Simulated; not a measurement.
# Single-point calculation, with input and output: CH5AlBF

- system: CH5AlBF
- method: RKS B3LYP-D4/def2-TZVPP

The geometry was changed on purpose from one at this level: PBE0-D4/def2-TZVP.

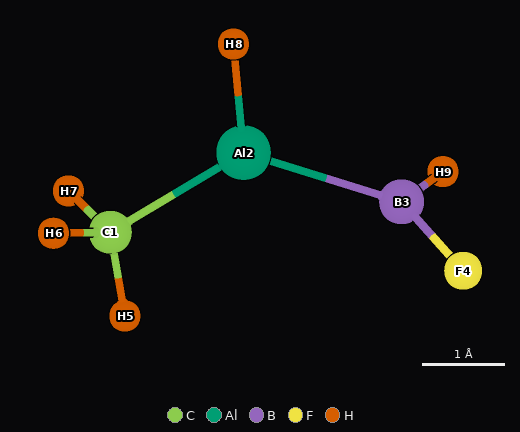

*The input geometry (ball-and-stick view, seen at a tilt; atoms are numbered from 1 in the order of the input). Sticks mark near contacts.*

Bond lengths as drawn: Al–B 2.16 Å, Al–C 1.96 Å, Al–H 1.60 Å, B–F 1.33 Å, B–H 1.21 Å and C–H 1.09 to 1.10 Å.

**The input**
```yaml
crystal:
  periodic: [false, false, false]
  atoms:
    - {symbol: C, position_ang: [-0.318137, 0.723722, -1.407284]}
    - {symbol: Al, position_ang: [-0.317677, -0.660686, -0.023042]}
    - {symbol: B, position_ang: [0.683935, -0.398838, 1.877299]}
    - {symbol: F, position_ang: [1.956112, -0.759298, 2.031933]}
    - {symbol: H, position_ang: [0.494026, 1.446638, -1.302439]}
    - {symbol: H, position_ang: [-0.268539, 0.290552, -2.410470]}
    - {symbol: H, position_ang: [-1.259377, 1.285281, -1.358402]}
    - {symbol: H, position_ang: [-1.155289, -1.995141, -0.284922]}
    - {symbol: H, position_ang: [0.184947, 0.067771, 2.877327]}
basis:
  gaussian: {orbitals: def2-TZVPP}
hamiltonian: {xc: {name: B3LYP}, dispersion: d4}
```

Machine: 2 threads of Arm Neoverse V1, 23 GiB of memory available, shared host.

Command:
```bash
dft run in.yaml --threads 2 --pin off --events-out ev --progress --plain --max-ram 4352MiB
```

**What the program printed**
```
Functional definition: B3LYP
  name "B3LYP"
  cite "Stephens, Devlin, Chabalowski & Frisch, J. Phys. Chem. 98, 11623 (1994) doi:10.1021/j100096a001"
  cite "Becke, Phys. Rev. A 38, 3098 (1988) doi:10.1103/PhysRevA.38.3098"
  cite "Lee, Yang & Parr, Phys. Rev. B 37, 785 (1988) doi:10.1103/PhysRevB.37.785"
  cite "Vosko, Wilk & Nusair, Can. J. Phys. 58, 1200 (1980) doi:10.1139/p80-159"
  parameter a0 = 0.2
  parameter ax = 0.72
  parameter ac = 0.81
  exchange = (1 - a0 - ax)*slater_x + ax*b88_x + a0*exact_x
  correlation = (1 - ac)*vwn_rpa_c + ac*lyp_c
1093 factors; their error is unknown
mean field evaluation 1: about -11103.6469 eV, gradient 6.3e1 eV
mean field evaluation 2: about -11096.1839 eV, gradient 8.0e1 eV
mean field evaluation 4: about -11112.0768 eV, gradient 5.6e0 eV
mean field evaluation 8: about -11112.1332 eV, gradient 3.8e-2 eV
mean field evaluation 16: about -11112.1407 eV, gradient 7.4e-5 eV
mean field -11112.14066808 eV, -408.3636374726 hartree, gradient 7.4e-5 eV, S^2 0.000000; 0 other end points of the search recorded, 0 dependent functions left out
reference -11112.14095744 eV, -408.3636481061 hartree; 19, 19 occupied and 186, 186 virtual orbitals, 1093 factors
Total energy: -11112.34160198 eV, -408.3710216572 hartree
```

**Results in brief**

| quantity | value |
| --- | --- |
| outcome | converged |
| total energy | −11112.3416 eV |
| mean-field energy | −11112.1410 eV |
| dispersion energy | −0.2006 eV |
| SCF solution under orbital rotations | stable |
| wall time | 2.6 s (CPU time 4.9 s) |
| peak memory | 0.3 GiB |
